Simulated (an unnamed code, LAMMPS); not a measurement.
# Settings and their price: poly(ethylene oxide) with Na+ TFSI- (capped chains of 6 units) at 300 K (220 atoms)

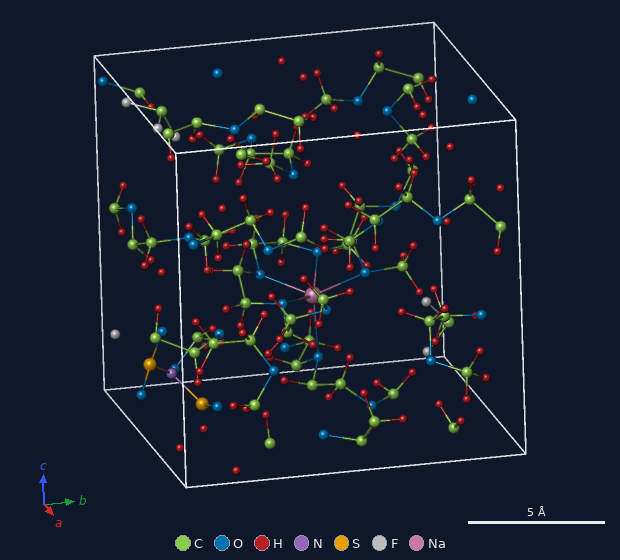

The cell (carbon green, oxygen blue, hydrogen red, nitrogen purple, sulfur orange, fluorine light grey, sodium pink). Bonds to atoms that aren't drawn are left out. Some periodic images of atoms are drawn too.

Density of this cell: 1.21 g/cm³. The cell holds 220 atoms: 58 C, 32 O, 120 H, 1 N, 2 S, 6 F and 1 Na. Cell: a = 12.860 Å, b = 12.860 Å, c = 12.860 Å, α = 90.0°, β = 90.0°, γ = 90.0°. 4 poly(ethylene oxide) chains of 6 units with methyl end groups, 1 Na+, 1 TFSI- placed at random, at 1.21 g/cm³; overlaps pushed apart, then 20 ps at 800 K with Joung-Cheatham ions (J. Phys. Chem. B 112, 9020 (2008)); MMFF94 bonds, angles, torsions, charges and radii (Halgren, J. Comput. Chem. 17, 490 (1996)) in harmonic and 12-6 forms; charges of ions scaled by 0.8. Snapshot after 30 ps at 300 K and fixed volume.

Geometry: as built.

Reference run: Kohn-Sham DFT, PBE+D4, PAW (set soft_2), plane waves (unnamed code), cutoff 420 eV, Γ point, fermi-dirac smearing of 0.025 eV.

```
r.m.s. force component                           : 0.8821 eV/Å
pressure                                         : 1.151 GPa
gap (highest filled to lowest empty level) : 4.15 eV
SCF cycles                                       : 10
time                                             : 10 s on 8 threads of AMD EPYC 9R45, shared host
```

Q: Estimate how much each variant changes the results, and its time and memory.
- support functions low
- r2SCAN+rVV10 (500 eV)
- cutoff 350 eV
- own harder PAW set (1050 eV)
- k-mesh 2×2×2
- functional revPBE+D4
- accuracy high
- functional PBE0+D4
- repeat of the reference

Differences are against the plane-wave reference (Kohn-Sham DFT, PBE+D4, PAW (set soft_2), plane waves), whose r.m.s. force component is 0.882 eV/Å. Energies are set beside the reference only for runs with its functional, potentials and electron count. The program adds a Pulay correction for the finite basis to its stress, so pressure follows the cutoff otherwise than in a code without one. Times are for 8 threads of AMD EPYC 9R45, shared host. The reference's time includes ELF and grids, which some other runs skip.

```csv
run,"Δ force, r.m.s. (meV/Å)",share of r.m.s. force (%),Δ energy (meV/atom),Δ pressure (GPa),Δ gap (eV),cycles,time,host memory (GiB)
reference,-,-,-,-,-,10,10 s,3.4
support functions low,5.62,0.637,-4.11,-0.0282,0.0036,12,42 s,4.1
r2SCAN+rVV10 (500 eV),129,14.6,-,-1.99,0.441,11,62 s,8.3
cutoff 350 eV,25.9,2.93,29.0,0.150,-0.0019,10,8 s,2.7
own harder PAW set (1050 eV),9.43,1.07,-,0.0309,0.0025,13,36 s,12
k-mesh 2×2×2,0.848,0.0961,0.145,-3.0e-4,-0.0122,10,72 s,12
functional revPBE+D4,74.2,8.42,-,0.460,0.211,11,9.9 s,3.4
accuracy high,0.014,0.0015,0,0,0,12,11 s,3.5
functional PBE0+D4,253,28.7,-,-3.06,2.33,18,2 min,8.7
repeat of the reference,0,0,0,0,0,10,9.4 s,3.4
```

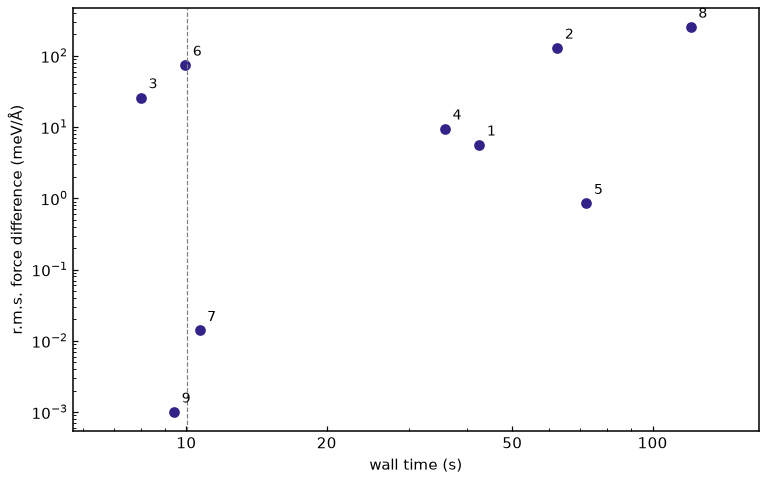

Force difference from the reference against wall time; the dashed line marks the reference's time. Points: 1 support functions low; 2 r2SCAN+rVV10 (500 eV); 3 cutoff 350 eV; 4 own harder PAW set (1050 eV); 5 k-mesh 2×2×2; 6 functional revPBE+D4; 7 accuracy high; 8 functional PBE0+D4; 9 repeat of the reference.

Among the changes of functional, dispersion, potentials or spin set against this reference, functional PBE0+D4 moves the forces most, by 253 meV/Å r.m.s. (29 %). Among numerical settings the force difference runs from 0.014 meV/Å (accuracy high) to 26 meV/Å (cutoff 350 eV). At 220 atoms the run with support functions low takes roughly 4.2 times the time of plane waves (whose run also made extra analyses, so the like-for-like ratio is larger), in 12 SCF cycles against 10. Differences between support functions and plane waves include what basis error the plane-wave run still has. The gap changes by +2.33 eV with PBE0 (besides, the parameters of the dispersion term change with the functional). 

[Logs are printed without paths, hosts, clocks, repeated set-up lines and the standing remarks that a program may print on its own settings, such as how far it seeks lower states.]

[Hosts, paths, dates, database ids (printed as entryN), source tags and the programs' standing remarks are cut or masked in the printed files.]

[The MMFF94 radii named for the starting cell were scaled by 0.96; in molecules described by MMFF94, hydrogen bound to N, O or S took a small fixed 12-6 site in their place.]
